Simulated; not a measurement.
# Vibrational spectrum of crystalline Zr

Zirconium (Zr), hexagonal, space group P6₃/mmc (No. 194), a = 3.186 Å and c = 5.112 Å. The plot shows phonons computed with PBEsol by linear response on a 3 × 3 × 2 mesh of wavevectors (a plane-wave cutoff of 420 eV and 18 × 18 × 10 k-points), at the computed lattice constants. The density of states beside it is slightly smoothed.

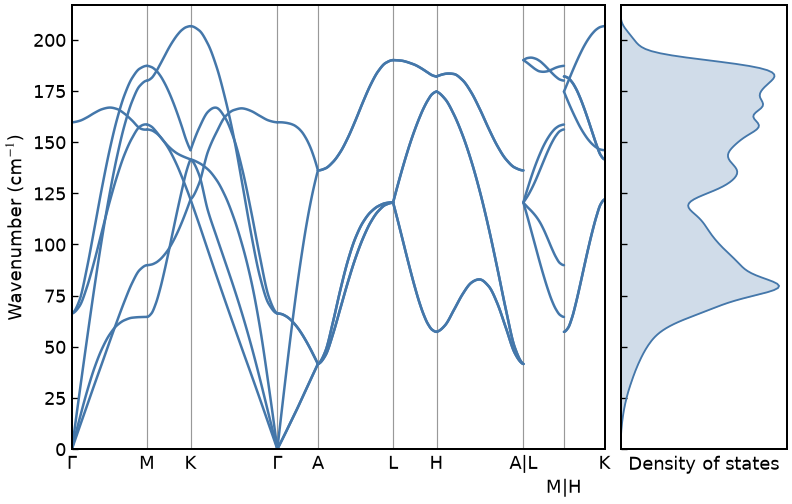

With two atoms in the primitive cell there are six branches, three of them acoustic. The top of the dispersion is 207 cm⁻¹, reached at K. Half of the modes lie below 131 cm⁻¹. Along Γ–A, for example, the two lowest branches coincide: they are the transverse acoustic pair, which reaches 41.6 cm⁻¹ at A. Next to Γ, towards M, the slopes of the three acoustic branches are 1.8, 2.4 and 4.5 km/s; these are the speeds of sound in that direction.

```
point              frequencies (cm⁻¹)
    Γ        0.0 (3×), 66.3 (2×), 160
    M  64.6, 89.9, 156, 159, 180, 187
    K    122 (2×), 142 (2×), 146, 207
    A             41.6 (4×), 136 (2×)
    L              120 (4×), 190 (2×)
    H   57.3 (2×), 175 (2×), 182 (2×)
```

Cost of the run (DFPT phonons, PBEsol, Zr, 2 atoms, k-mesh 18×18×10, cutoff 420 eV, q-mesh 3×3×2): 6.6 min of wall time on 4 threads of Intel Xeon at 2.50GHz (Skylake/Cascade Lake), shared host.
